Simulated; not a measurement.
## CoSi (P2_13): free strain along [001] against strain, fitted and tested on a withheld row

The database entry behind the starting cell differs from later determinations by our own check (0.1 to 0.3 % short, probably kX units), so it need not match the best structure at ambient conditions.

System: CoSi (P2_13), 4 Si and 4 Co in the cell. From the study “CoSi (P2_13): modes against biaxial strain in the (001) plane”.

Method: DFT PBEsol, scalar-relativistic, plane waves, PAW; PAW set soft_1. Settings shared by all rows: cutoff 420 eV, 8×8×8 k-mesh. The runs are without spin polarisation, although Co often carries a moment. The PAW files were made for PBE; the program adapts parts of them to the functional of the run, but their partial waves stay those of PBE, an approximation that was not tested in this session. Only the zone centre was solved, so an instability at another wavevector cannot show here.

Stress is positive in compression; energies are extrapolated to zero smearing, and E0 is that at rest; the edges not held and the atoms are relaxed in each cell; all runs use 8×8×8 k points and Methfessel-Paxton smearing of 0.2 eV.

The table, with one value held back:

```tsv
strain (%)	free strain along [001] (%)
-4	?
-3	2.675
-2	1.703
-1	0.816
0	0.000
1	-0.755
2	-1.457
3	-2.111
4	-2.722
```

**Question.** Choose a law, fit it, and give the withheld free strain along [001] (strain = -4 %).

**Law.** A free edge answers a strain in proportion at first, so a cubic holds the ratio and its change. In symbols, y = c0 + c1 x + c2 x² + c3 x³, both in %, with free strain along [001] in %.

**Fit.** Least squares on 8 rows gives c0 = -0.0016104, c1 = -0.78503, c2 = 0.031549 and c3 = -0.001346.

```tsv
strain (%)	computed	fit	computed − fit
-3	2.675	2.6738	0.0012
-2	1.703	1.7054	-0.0024
-1	0.816	0.8163	-0.0003
0	0.000	-0.0016	0.0016
1	-0.755	-0.7564	0.0014
2	-1.457	-1.4562	-0.0008
3	-2.111	-2.1091	-0.0019
4	-2.722	-2.7231	0.0011
```

At zero strain the ratio is −c1 = 0.785, which for a (001) plane of a cubic crystal is 2 C12/C11.

**Prediction.** At strain = -4 % the law predicts 3.7294 %. The computed value is 3.749 %, 0.0196 above the prediction (0.5 % of it). The row lies beyond the fitted rows, so this is an extrapolation. The miss is 13 times the rms residual of the fit, 0.0015.

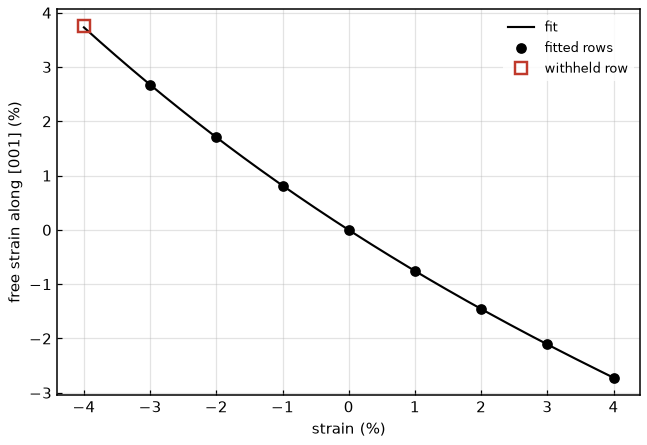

The rows, the fitted law and the withheld row.

Measured cost of this study's runs, whether or not they are used above (PBEsol, CoSi, 8 atoms, k-mesh 8×8×8, cutoff 420 eV), all on 4 threads of Arm Neoverse V1, shared host:

| run | runs | wall time |
| --- | --- | --- |
| cell relaxation | 10 | 22 to 91 s each |
| DFPT phonons | 9 | 2.2 to 4.7 min each |

[Logs are printed without paths, hosts, clocks, repeated set-up lines and the standing remarks that a program may print on its own settings, such as how far it seeks lower states.]

[Hosts, paths, dates, database ids (printed as entryN), source tags and the programs' standing remarks are cut or masked in the printed files.]
